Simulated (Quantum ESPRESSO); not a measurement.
## CrAgS2: parallel and opposed starts

Wanted: the moments of CrAgS2 and the energy of each order that was tried.

Main program and level: Quantum ESPRESSO 7.5; LDA with U = 3.5 eV on Cr d (ortho-atomic projectors); plane waves with GBRV 1.5 LDA potentials, no spin-orbit coupling.

The database entry behind the starting cell differs from later determinations by our own check (c about 0.3 % short), so it need not match the best structure at ambient conditions.

## 1. The structure

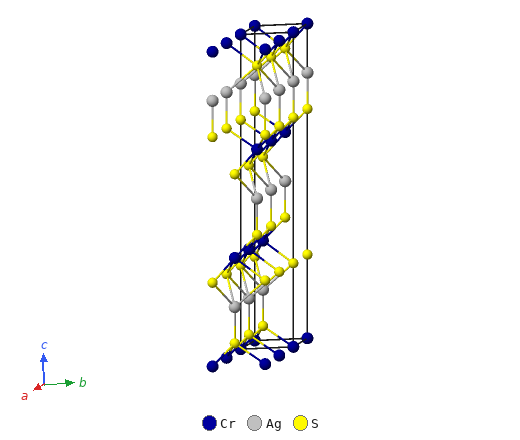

Start, viewed slightly off an axis; chromium blue, silver light grey, sulfur yellow. 3×1×1 cells are drawn. This picture shows the conventional cell, with its axes. Bonds to atoms that aren't drawn are left out. Some periodic images of atoms are drawn too.

The cell comes from the Crystallography Open Database.

## 2. Run 1 (ferro +)

The signs are those of the starting moments on the seeded atoms, the atoms that are given a moment.

The input, pw.in:

```
&CONTROL
  calculation = 'scf'
  prefix = 'pwscf'
  outdir = './tmp'
  pseudo_dir = './pseudo'
  disk_io = 'nowf'
/
&SYSTEM
  ibrav = 0
  nat = 4
  ntyp = 3
  ecutwfc = 40
  ecutrho = 280
  nbnd = 33
  occupations = 'smearing'
  smearing = 'fd'
  degauss = 0.00367493
  nspin = 2
  starting_magnetization(1) = 0.2143
  starting_magnetization(2) = 0
  starting_magnetization(3) = 0
/
&ELECTRONS
  conv_thr = 8d-09
  electron_maxstep = 150
  mixing_beta = 0.3
/
ATOMIC_SPECIES
Cr     51.9961 cr_lda_v1.5.uspp.F.UPF
Ag    107.8682 ag_lda_v1.4.uspp.F.UPF
S      32.0600 s_lda_v1.4.uspp.F.UPF
CELL_PARAMETERS angstrom
   1.7487000000    1.0096124157    6.8270000000
  -1.7487000000    1.0096124157    6.8270000000
   0.0000000000   -2.0192248315    6.8270000000
ATOMIC_POSITIONS crystal
Cr      0.0000000000    0.0000000000    0.0000000000
Ag      0.1560000000    0.1560000000    0.1560000000
S       0.2713000000    0.2713000000    0.2713000000
S       0.7341000000    0.7341000000    0.7341000000
K_POINTS automatic
6 6 6 0 0 0
HUBBARD {ortho-atomic}
U Cr-3d 3.5000
```

Started as:

```sh
> OMP_NUM_THREADS=1 mpirun -n 4 pw.x -nk 4 -in pw.in > pw.out
```

What it wrote:

```text
Program PWSCF v.7.5 starts

     Message from routine setup:
     using ibrav=0 with symmetry is DISCOURAGED, use correct ibrav instead

     K-points division:     npool     =       4
     Subspace diagonalization in iterative solution of the eigenvalue problem:

     G-vector sticks info
     --------------------
     sticks:   dense  smooth     PW     G-vecs:    dense   smooth      PW
     Sum        1917    1101    361                38649    16617    3167

     Using Slab Decomposition

     bravais-lattice index     =            0
     lattice parameter (alat)  =      13.4536  a.u.
     unit-cell volume          =     488.0314 (a.u.)^3
     number of atoms/cell      =            4
     number of atomic types    =            3
     number of electrons       =        45.00
     number of Kohn-Sham states=           33
     kinetic-energy cutoff     =      40.0000  Ry
     charge density cutoff     =     280.0000  Ry
     scf convergence threshold =      8.0E-09
     mixing beta               =       0.3000
     number of iterations used =            8  plain     mixing
     Exchange-correlation=  SLA  PZ   NOGX NOGC
                           (   1   1   0   0   0   0   0)
     Hubbard projectors: ortho-atomic
     Hubbard parameters of DFT+U (Dudarev formulation) in eV:
     U(Cr-3d) =  3.5000

     Internal variables: lda_plus_u =T, lda_plus_u_kind = 0

     Internal variables: orbital_resolved =F, hub_pot_fix =F, apply_U = F

     celldm(1)=  13.453629  celldm(2)=   0.000000  celldm(3)=   0.000000
     celldm(4)=   0.000000  celldm(5)=   0.000000  celldm(6)=   0.000000

     crystal axes: (cart. coord. in units of alat)
               a(1) = (   0.245626   0.141812   0.958935 )
               a(2) = (  -0.245626   0.141812   0.958935 )
               a(3) = (   0.000000  -0.283625   0.958935 )

     reciprocal axes: (cart. coord. in units 2 pi/alat)
               b(1) = (  2.035613  1.175262  0.347608 )
               b(2) = ( -2.035613  1.175262  0.347608 )
               b(3) = ( -0.000000 -2.350524  0.347608 )

     PseudoPot. # 1 for Cr read from file:
     cr_lda_v1.5.uspp.F.UPF
     Pseudo is Ultrasoft + core correction, Zval = 14.0
     Generated by new atomic code, or converted to UPF format
     Using radial grid of  857 points,  6 beta functions with:
                l(1) =   0
                l(2) =   0
                l(3) =   1
                l(4) =   1
                l(5) =   2
                l(6) =   2
     Q(r) pseudized with  8 coefficients,  rinner =    0.950   0.950   0.950
                                                       0.950   0.950

     PseudoPot. # 2 for Ag read from file:
     ag_lda_v1.4.uspp.F.UPF
     Pseudo is Ultrasoft + core correction, Zval = 19.0
     Generated by new atomic code, or converted to UPF format
     Using radial grid of  887 points,  6 beta functions with:
                l(1) =   0
                l(2) =   0
                l(3) =   1
                l(4) =   1
                l(5) =   2
                l(6) =   2
     Q(r) pseudized with  6 coefficients,  rinner =    1.300   1.300   1.300
                                                       1.300   1.300

     PseudoPot. # 3 for S  read from file:
     s_lda_v1.4.uspp.F.UPF
     Pseudo is Ultrasoft + core correction, Zval =  6.0
     Generated by new atomic code, or converted to UPF format
     Using radial grid of  907 points,  6 beta functions with:
                l(1) =   0
                l(2) =   0
                l(3) =   1
                l(4) =   1
                l(5) =   2
                l(6) =   2
     Q(r) pseudized with  8 coefficients,  rinner =    1.300   1.300   1.300
                                                       1.300   1.300

     atomic species   valence    mass     pseudopotential
     Cr               14.00    51.99610     Cr( 1.00)
     Ag               19.00   107.86820     Ag( 1.00)
     S                 6.00    32.06000     S ( 1.00)

     Starting magnetic structure
     atomic species   magnetization
     Cr              0.214
     Ag              0.000
     S               0.000

      6 Sym. Ops. (no inversion) found

   Cartesian axes

     site n.     atom                  positions (alat units)
         1        Cr     tau(   1) = (   0.0000000   0.0000000   0.0000000  )
         2        Ag     tau(   2) = (  -0.0000000  -0.0000000   0.4487817  )
         3        S      tau(   3) = (   0.0000000  -0.0000000   0.7804775  )
         4        S      tau(   4) = (  -0.0000000  -0.0000000   2.1118633  )

     number of k points=    32  Fermi-Dirac smearing, width (Ry)=  0.0037
                       cart. coord. in units 2pi/alat
        k(    1) = (   0.0000000   0.0000000   0.0000000), wk =   0.0046296
        k(    2) = (  -0.0000000  -0.3917540   0.0579346), wk =   0.0277778
        k(    3) = (  -0.0000000  -0.7835079   0.1158692), wk =   0.0277778
        k(    4) = (   0.0000000   1.1752619  -0.1738039), wk =   0.0138889
        k(    5) = (  -0.3392689  -0.1958770   0.1158692), wk =   0.0277778
        [... 27 further k-points ...]

     Dense  grid:    38649 G-vectors     FFT dimensions: (  72,  72,  72)

     Smooth grid:    16617 G-vectors     FFT dimensions: (  60,  60,  60)

     Check: negative core charge=   -0.000003
     Generating pointlists ...
     new r_m :   0.1382 (alat units)  1.8597 (a.u.) for type    1
     new r_m :   0.1368 (alat units)  1.8408 (a.u.) for type    2
     new r_m :   0.1368 (alat units)  1.8408 (a.u.) for type    3

     Initial potential from superposition of free atoms

     starting charge      43.4999, renormalised to      45.0000

     negative rho (up, down):  3.959E-04 2.519E-04

     STARTING HUBBARD OCCUPATIONS:

     =================== HUBBARD OCCUPATIONS ===================
     ------------------------ ATOM    1 ------------------------
     Tr[ns(  1)] (up, down, total) =   3.40000  0.00000  3.40000
     Atomic magnetic moment for atom   1 =   3.40000
     [... lines left out ...]
     Number of occupied Hubbard levels =    3.4000

     Atomic wfc used for Hubbard projectors are orthogonalized

     Starting wfcs are   31 randomized atomic wfcs +    2 random wfcs

     Self-consistent Calculation

     iteration #  1     ecut=    40.00 Ry     beta= 0.30
     Davidson diagonalization with overlap
     ethr =  1.00E-02,  avg # of iterations =  5.5

     =================== HUBBARD OCCUPATIONS ===================
     ------------------------ ATOM    1 ------------------------
     Tr[ns(  1)] (up, down, total) =   4.82774  3.77103  8.59877
     Atomic magnetic moment for atom   1 =   1.05672
     [... lines left out ...]
     Number of occupied Hubbard levels =    8.5988

     negative rho (up, down):  6.740E-06 5.995E-05

     total energy              =    -496.55631160 Ry
     estimated scf accuracy    <      51.90092648 Ry

     total magnetization       =     0.95 Bohr mag/cell
     absolute magnetization    =     1.62 Bohr mag/cell

     iteration #  2     ecut=    40.00 Ry     beta= 0.30
     Davidson diagonalization with overlap
     ethr =  1.00E-02,  avg # of iterations =  4.4

     negative rho (up, down):  6.508E-05 1.238E-04

     total energy              =    -515.41615535 Ry
     estimated scf accuracy    <      95.71808849 Ry

     total magnetization       =     0.04 Bohr mag/cell
     absolute magnetization    =     0.12 Bohr mag/cell

     iteration #  3     ecut=    40.00 Ry     beta= 0.30
     Davidson diagonalization with overlap
     ethr =  1.00E-02,  avg # of iterations =  4.8

     negative rho (up, down):  1.070E-04 3.997E-04

     total energy              =    -519.08803207 Ry
     estimated scf accuracy    <      17.14420628 Ry

     total magnetization       =     0.19 Bohr mag/cell
     absolute magnetization    =     0.35 Bohr mag/cell

     [... further iterations left out ...]

     iteration # 15     ecut=    40.00 Ry     beta= 0.30
     Davidson diagonalization with overlap
     ethr =  2.27E-08,  avg # of iterations =  1.9

     negative rho (up, down):  0.000E+00 3.391E-03

     total energy              =    -519.33971546 Ry
     estimated scf accuracy    <       0.00000242 Ry

     total magnetization       =     3.00 Bohr mag/cell
     absolute magnetization    =     3.64 Bohr mag/cell

     iteration # 16     ecut=    40.00 Ry     beta= 0.30
     Davidson diagonalization with overlap
     ethr =  5.38E-09,  avg # of iterations =  2.4

     negative rho (up, down):  0.000E+00 3.391E-03

     total energy              =    -519.33971643 Ry
     estimated scf accuracy    <       0.00000025 Ry

     total magnetization       =     3.00 Bohr mag/cell
     absolute magnetization    =     3.64 Bohr mag/cell

     iteration # 17     ecut=    40.00 Ry     beta= 0.30
     Davidson diagonalization with overlap
     ethr =  5.62E-10,  avg # of iterations =  4.2

     negative rho (up, down):  0.000E+00 3.392E-03

     total energy              =    -519.33971656 Ry
     estimated scf accuracy    <       0.00000005 Ry

     total magnetization       =     3.00 Bohr mag/cell
     absolute magnetization    =     3.64 Bohr mag/cell

     iteration # 18     ecut=    40.00 Ry     beta= 0.30
     Davidson diagonalization with overlap
     ethr =  1.22E-10,  avg # of iterations =  2.3

     negative rho (up, down):  0.000E+00 3.392E-03

     Magnetic moment per site  (integrated on atomic sphere of radius R)
     atom   1 (R=0.138)  charge= 11.8534  magn=  2.9180
     atom   2 (R=0.137)  charge= 16.3934  magn= -0.0188
     atom   3 (R=0.137)  charge=  4.0183  magn= -0.1312
     atom   4 (R=0.137)  charge=  3.9880  magn= -0.0941

     End of self-consistent calculation

     =================== HUBBARD OCCUPATIONS ===================
     ------------------------ ATOM    1 ------------------------
     Tr[ns(  1)] (up, down, total) =   3.87313  0.55287  4.42600
     Atomic magnetic moment for atom   1 =   3.32026
     [... lines left out ...]
     Number of occupied Hubbard levels =    4.4260

     [... lines left out ...]
     the Fermi energy is    10.2270 ev

!    total energy              =    -519.33971658 Ry
     estimated scf accuracy    <          6.2E-09 Ry
     smearing contrib. (-TS)   =      -0.00000220 Ry
     internal energy E=F+TS    =    -519.33971438 Ry

     The total energy is F=E-TS. E is the sum of the following terms:
     one-electron contribution =    -284.34766309 Ry
     hartree contribution      =     158.33693046 Ry
     xc contribution           =     -67.74312344 Ry
     ewald contribution        =    -325.71938966 Ry
     Hubbard energy            =       0.13353134 Ry

     total magnetization       =     3.00 Bohr mag/cell
     absolute magnetization    =     3.64 Bohr mag/cell

     convergence has been achieved in  18 iterations

=------------------------------------------------------------------------------=
   JOB DONE.
=------------------------------------------------------------------------------=
```

It took 80 s on 4 MPI ranks of Intel Xeon Platinum 8488C (Sapphire Rapids), shared host; peak memory 0.62 GiB; 5.3 min of CPU time.

Spin moment in the atom's sphere by atom:

| atom | spin moment in the atom's sphere (μB) |
| --- | --- |
| Cr1 | 2.92 |
| Ag2 | -0.02 |
| S3 | -0.13 |
| S4 | -0.09 |

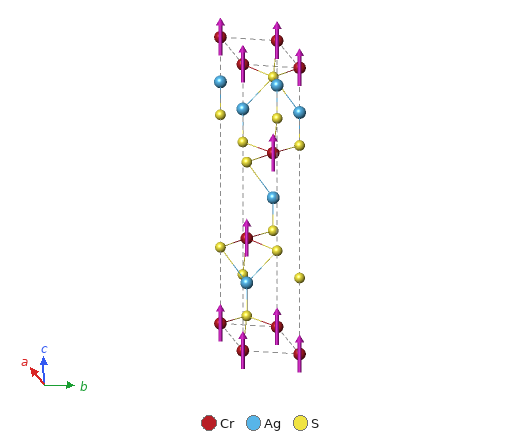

Spin moment in the atom's sphere as arrows, the longest 2.92 μB. Up and down stand for the sign. Arrows give size and sign along the axis of quantisation, drawn up and down the page. Bonds to atoms that aren't drawn are left out. Some periodic images of atoms are drawn too.

Read from the output:

```yaml
smearing_term_ts: 2.99e-5 eV
magnetization: 3 μB
absolute_magnetization: 3.642 μB
final_state: ferromagnetic
```

[end of part 1 of 2]

[Logs and program files are shortened in this print: banners, set-up blocks, solver, clock and traceback lines can be left out without a mark of their own.]

[Logs are printed without paths, hosts, clocks, repeated set-up lines and the standing remarks that a program may print on its own settings, such as how far it seeks lower states.]

[Hosts, paths, dates, database ids (printed as entryN), source tags and the programs' standing remarks are cut or masked in the printed files.]

[Where a cell is said to come from a database of computed structures, the database is the Materials Project.]
